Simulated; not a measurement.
The calculation's input:

```
crystal:
  lattice:
    - [3.076, 0.0, 0.0]
    - [-1.538, 2.663894142, 0.0]
    - [0.0, 0.0, 5.048]
  atoms:
    - { symbol: Si, position: [0.3333333333, 0.6666666667, 0.0] }
    - { symbol: Si, position: [0.6666666667, 0.3333333333, 0.5] }
    - { symbol: C, position: [0.3333333333, 0.6666666667, 0.385] }
    - { symbol: C, position: [0.6666666667, 0.3333333333, 0.885] }
basis:
  ecutwfc: 500
kpoints:
  mp_grid: { grid: [12, 12, 6] }
hamiltonian:
  xc: r2scan
scf:
  occupations: { method: gaussian, width: 0.02 }
output:
  forces: true
  stress: true
  eigenvalues: true
  populations: true
  write_density: true
  write_potential: true
  elf: true
  volumetric_format: npy
```

Run with:

```sh
dft run input.yaml --threads 1 --pin off --max-ram 2560MiB --backend cpu --events-out ev --progress --plain --runs-dir out
```

Below, planes, directions and counts refer to the conventional cell (a = 3.08 Å, b = 3.08 Å, c = 5.05 Å, α = 90.00°, β = 90.00°, γ = 120.00°).

Space group P6₃mc; not relaxed (largest force 0.8 eV/Å).

Theory: DFT r2SCAN, scalar-relativistic, plane waves, PAW.

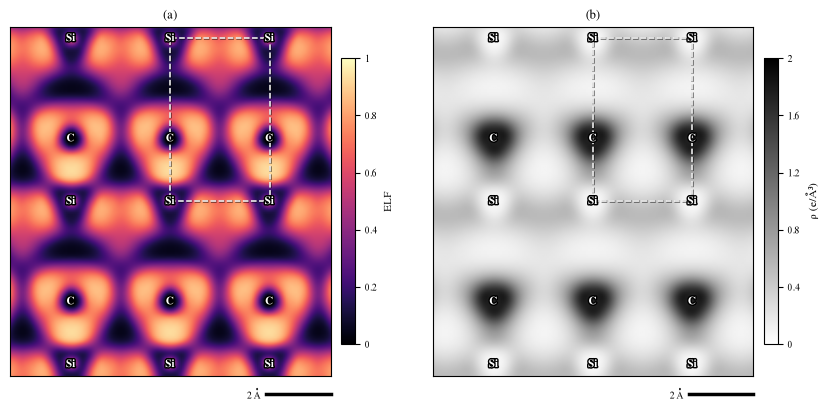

SiC. (a) ELF; (b) valence pseudo-density on the (010) plane of the conventional cell.

In a PAW calculation such maps are meaningful between the atoms, not at the nuclei.

> What does the map show?

The plane passes through Si and C nuclei. Atoms just off the plane (Si, 0.9 Å away and C, 0.9 Å away) can leave unmarked features too. Si–C (1.94 Å): ρ at the midpoint is about 0.82 e/Å³; the ELF peaks at about 0.95 between the atoms, as expected for localised, covalent bonding. Between the atoms the lowest density in this plane is 0.09 e/Å³.

> Metal or insulator at this level of theory?

It is gapped, with a Kohn–Sham gap of 2.7 eV on the k-point mesh (the band edges may lie off the mesh, which would make the gap smaller).

Time and hardware: the r2SCAN single point behind this (4 atoms in its input) took 23 s on one thread of Intel Xeon at 2.5 GHz (Skylake/Cascade Lake), with a peak memory of 0.46 GiB. The host was shared, so the time is rough. The program was a development build.
